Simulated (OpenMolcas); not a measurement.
# Run report: Ce³⁺, multiconfigurational calculation

System: Ce³⁺, among 6 point charges of −1 e at 2.68 Å, tetragonal octahedron (D4h), axial distortion 0.99, whose field is part of the energies.
Method: state-averaged CASSCF, active space 1 electron in the shell 4f, basis ANO-RCC-VDZP, DKH2 scalar Hamiltonian, spin-orbit coupling by RASSI with atomic mean-field integrals (OpenMolcas).

**Input file**
```
&GATEWAY
Coord
1

Ce 0.0 0.0 0.0
Basis=ANO-RCC-VDZP
Group=XYZ
NoMove
AngMom=0.0 0.0 0.0
AMFI
XField
3 Angstrom 0
2.680000 0.000000 0.000000 -1.000000
0.000000 2.680000 0.000000 -1.000000
0.000000 0.000000 2.653200 -1.000000
&SEWARD
&RASSCF
FileOrb=start.orb
Symmetry=2
Spin=2
nActEl=1 0 0
Inactive=15 12
Ras2=0 7
CIRoot=7 7 1
SDav=7
CIMx=300
Iter=120 100
PrWF=0.3
OrbListing=Nothing
MaxOrb=0
>>> COPY $Project.JobIph JOB001
&RASSI
NrOfJobIphs=1 7
1 2 3 4 5 6 7
IphNames
JOB001
EJob
SpinOrbit
DIPRint=1.0
SOCoupling=1000.0
Subsets=2
Property=9
'ANGMOM' 1 'ANGMOM' 2 'ANGMOM' 3 'MLTPL  1' 1 'MLTPL  1' 2 'MLTPL  1' 3
'AMFI' 1 'AMFI' 2 'AMFI' 3
SOProperty=3
'ANGMOM' 1 'ANGMOM' 2 'ANGMOM' 3
```

The file start.orb holds starting orbitals from an earlier step. A driver script formed the levels outside the program, from RASSI's spin-orbit matrix and the active-space energies, averaged over the components of each term or state.

Command:
```bash
OMP_NUM_THREADS=1 MOLCAS_MEM=2252 MOLCAS_PROJECT=a pymolcas a.inp > a.log  # once for each step of the input, in one work folder
```

**Log (extracts)**
```
--- SEWARD ---
Basis set label: CE.ANO-RCC...7S6P4D2F1G.

      Electronic valence basis set:
      ------------------
      Associated Effective Charge  58.000000 au
      Associated Actual Charge     58.000000 au
      Nuclear Model: Point charge

      Shell  nPrim  nBasis  Cartesian Spherical Contaminant
         s      25       7        X
         p      22       6        X
         d      15       4                 X
         f      11       2                 X
         g       4       1                 X
                  Relativistic Douglas-Kroll-Hess integrals:
                    - DKH order of Hamiltonian: 2
                    - DKH order of Properties : 0
                  Atomic mean-field integrals
--- RASSCF ---
Wave function specifications:
      -----------------------------

      Number of closed shell electrons          54
      Number of electrons in active shells       1
      Max number of holes in RAS1 space          0
      Max nr of electrons in RAS3 space          0
      Number of inactive orbitals               27
      Number of active orbitals                  7
      Number of secondary orbitals              34
      Spin quantum number                      0.5
      State symmetry                             2
Orbital specifications:
      -----------------------

      Symmetry species                           1   2
                                                ag  au
      Frozen orbitals                            0   0
      Inactive orbitals                         15  12
      Active orbitals                            0   7
      RAS1 orbitals                              0   0
      RAS2 orbitals                              0   7
      RAS3 orbitals                              0   0
      Secondary orbitals                        21  13
      Deleted orbitals                           0   0
      Number of basis functions                 36  32
      Number of CSFs                             7
      Number of root(s) required                 7
      Iter CI   SX   CI       RASSCF       Energy    max ROT     max BLB   max BLB  Level Ln srch  Step   QN
          iter iter root      energy       change     param      element    value   shift minimum  type update
 Nr of preliminary CI iterations:   1
      Total energies have been shifted. Add                -8000.00 au
        1   1    6    0  -855.59400155    0.00E+00  -6.77E-02   12  22 2  9.41E-02*  0.42   0.00    SX    NO
        2   1    6    0  -855.61425418   -2.03E-02* -8.72E-03   11  24 1  2.70E-02*  0.52   0.00    SX    NO
        3   1    6    0  -855.61534941   -1.10E-03*  2.41E-03   12  22 2  9.03E-03*  0.51   0.00    SX    NO
        4   1    5    0  -855.61545187   -1.02E-04*  8.33E-04   12  22 2  3.07E-03*  0.51   0.00    SX    NO
        5   1    4    0  -855.61546547   -1.36E-05*  5.01E-04   12  22 2  1.23E-03*  0.51   1.60    LS   YES
        6   1    5    0  -855.61546771   -2.24E-06*  1.52E-04   12  25 1 -5.04E-04*  0.51   1.00    QN   YES
        7   1    4    0  -855.61546804   -3.29E-07* -6.32E-05   12  16 2  1.66E-04*  0.51   1.09    QN   YES
        8   1    4    0  -855.61546809   -4.90E-08* -4.60E-05   12  16 2  7.15E-05   0.51   1.66    QN   YES
        9   1    3    0  -855.61546810   -1.21E-08*  2.43E-06   11  24 2 -9.11E-06   0.51   1.05    QN   YES
       10   1    3    0  -855.61546810   -2.33E-10  -9.38E-07   10  23 2 -3.30E-06   0.51   1.25    QN   YES
      Convergence after 10 iterations
       11   1    3    0  -855.61546810   -1.09E-11  -9.38E-07   12  29 2  3.34E-07   0.51   1.25    QN   YES
      Natural orbitals and occupation numbers for root  1
      sym 2:  -0.000000   1.000000   0.000000  -0.000000   0.000000  -0.000000  -0.000000
      Natural orbitals and occupation numbers for root  2
      sym 2:  -0.000000  -0.000000  -0.000000   0.000000  -0.000000   1.000000  -0.000000
      Natural orbitals and occupation numbers for root  3
      sym 2:   0.000000   1.000000   0.000000  -0.000000   0.000000   0.000000   0.000000
::    RASSCF root number  1 Total energy:  -8855.61690386
::    RASSCF root number  2 Total energy:  -8855.61583134
::    RASSCF root number  3 Total energy:  -8855.61581272
::    RASSCF root number  4 Total energy:  -8855.61581272
::    RASSCF root number  5 Total energy:  -8855.61469260
::    RASSCF root number  6 Total energy:  -8855.61469260
::    RASSCF root number  7 Total energy:  -8855.61453087
--- RASSI ---
SPIN-FREE ENERGIES:
  (Shifted by EMIN (a.u.) =      -8855.6169038634)

 SF State       Relative EMIN(au)   Rel lowest level(eV)    D:o, cm**(-1)      L_eff

     1             0.0000000000        0.0000000000              0.0000         3.0
     2             0.0010725260        0.0291849205            235.3923         3.0
     3             0.0010911400        0.0296914311            239.4775         3.0
     4             0.0010911400        0.0296914311            239.4775         3.0
     5             0.0022112621        0.0601715063            485.3159         3.0
     6             0.0022112621        0.0601715063            485.3159         3.0
     7             0.0023729942        0.0645724608            520.8120         3.0
     Dipole printing threshold changed to   1.00000000E+00
Eigenvalues of complex Hamiltonian:
   -----------------------------------
  (Shifted by EMIN (a.u.) =      -8855.6169038634)

 SO State       Relative EMIN(au)   Rel lowest level(eV)    D:o, cm**(-1)     J-value

     1            -0.0057063796        0.0000000000              0.0000         2.0
     2            -0.0057063796        0.0000000000              0.0000         2.0
     3            -0.0045974831        0.0301746090            243.3746         1.4
     4            -0.0045974831        0.0301746090            243.3746         1.4
     5            -0.0044295129        0.0347453121            280.2398         2.5
     6            -0.0044295129        0.0347453121            280.2398         2.5
     7             0.0052157801        0.2972071052           2397.1370         2.8
     8             0.0052157801        0.2972071052           2397.1370         2.8
     9             0.0062426035        0.3251483928           2622.4986         2.2
    10             0.0062426035        0.3251483928           2622.4986         2.2
    11             0.0063004082        0.3267213394           2635.1853         3.1
    12             0.0063004082        0.3267213394           2635.1853         3.1
    13             0.0070249082        0.3464359880           2794.1947         3.0
    14             0.0070249082        0.3464359880           2794.1947         3.0
Weights of the five most important spin-orbit-free states for each spin-orbit state.

 SO State  Total energy (au)           Spin-free states, spin, and weights
 -------------------------------------------------------------------------------------------------------
    1        -0.005706       1 0.5  0.4771    3 0.5  0.1798    4 0.5  0.1798    2 0.5  0.1629    6 0.5  0.0002
    2        -0.005706       1 0.5  0.4771    3 0.5  0.1798    4 0.5  0.1798    2 0.5  0.1629    6 0.5  0.0002
    3        -0.004597       2 0.5  0.2825    5 0.5  0.2743    6 0.5  0.2743    4 0.5  0.0842    3 0.5  0.0842
    4        -0.004597       2 0.5  0.2825    5 0.5  0.2743    6 0.5  0.2743    4 0.5  0.0842    3 0.5  0.0842
    5        -0.004430       7 0.5  0.3930    3 0.5  0.1820    4 0.5  0.1820    6 0.5  0.1215    5 0.5  0.1215
    6        -0.004430       7 0.5  0.3930    3 0.5  0.1820    4 0.5  0.1820    6 0.5  0.1215    5 0.5  0.1215
    7         0.005216       1 0.5  0.5218    2 0.5  0.1783    4 0.5  0.1497    3 0.5  0.1497    6 0.5  0.0003
    8         0.005216       1 0.5  0.5218    2 0.5  0.1783    4 0.5  0.1497    3 0.5  0.1497    6 0.5  0.0003
    9         0.006243       3 0.5  0.3169    4 0.5  0.3169    7 0.5  0.1923    6 0.5  0.0869    5 0.5  0.0869
   10         0.006243       3 0.5  0.3169    4 0.5  0.3169    7 0.5  0.1923    6 0.5  0.0869    5 0.5  0.0869
   11         0.006300       2 0.5  0.3763    5 0.5  0.2252    6 0.5  0.2252    4 0.5  0.0863    3 0.5  0.0863
   12         0.006300       2 0.5  0.3763    5 0.5  0.2252    6 0.5  0.2252    4 0.5  0.0863    3 0.5  0.0863
```

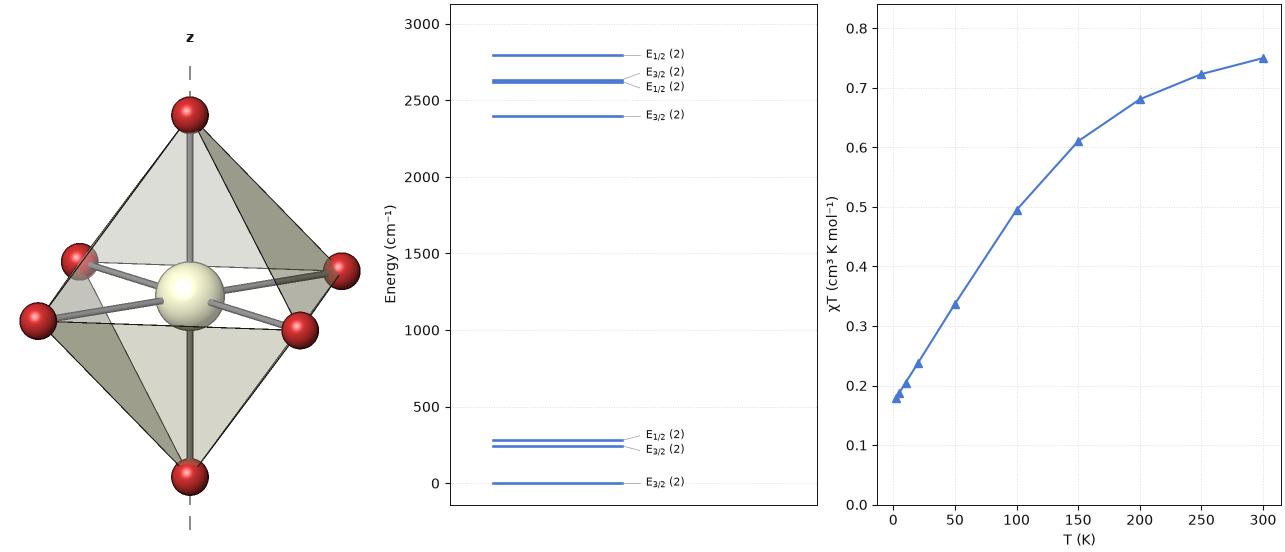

Figure 1. Ce³⁺ (4f) among 6 point charges of −1 e at 2.68 Å, arranged as: tetragonal octahedron (D4h), axial distortion 0.99, with its levels and susceptibility. Labels give the representation in O, Td, D4 or D3 as the site allows (double group for half-integer spin) where it could be assigned and, in brackets, the degeneracy; spin-free states, where drawn, share the zero of the spin-orbit levels. Powder susceptibility by Van Vleck's formula. The ground level is E₃/₂, a Kramers doublet, 100 % from states of spin multiplicity 2, effective J = 2.50, with |mJ| = 3/2 the largest share (81 %). Its principal g values are 1.19, 1.43 and 1.43. The next level lies at 243 cm⁻¹ (E₃/₂). The lowest J multiplet spreads over 280 cm⁻¹. χT is 0.178 cm³ K mol⁻¹ at 2 K and 0.750 at 300 K, an effective moment of 2.45 μB.

**Summary**

- outcome: converged
- energy of the lowest spin-free term: −8855.61690 hartree
- energy of the lowest spin-orbit level: −8855.62261 hartree
- largest spread among components of a term: 0.0 cm⁻¹
- hardware: 1 CPU thread, shared host
- wall time: 1.9 s

**Notes**

To bear in mind: point charges have no covalency.
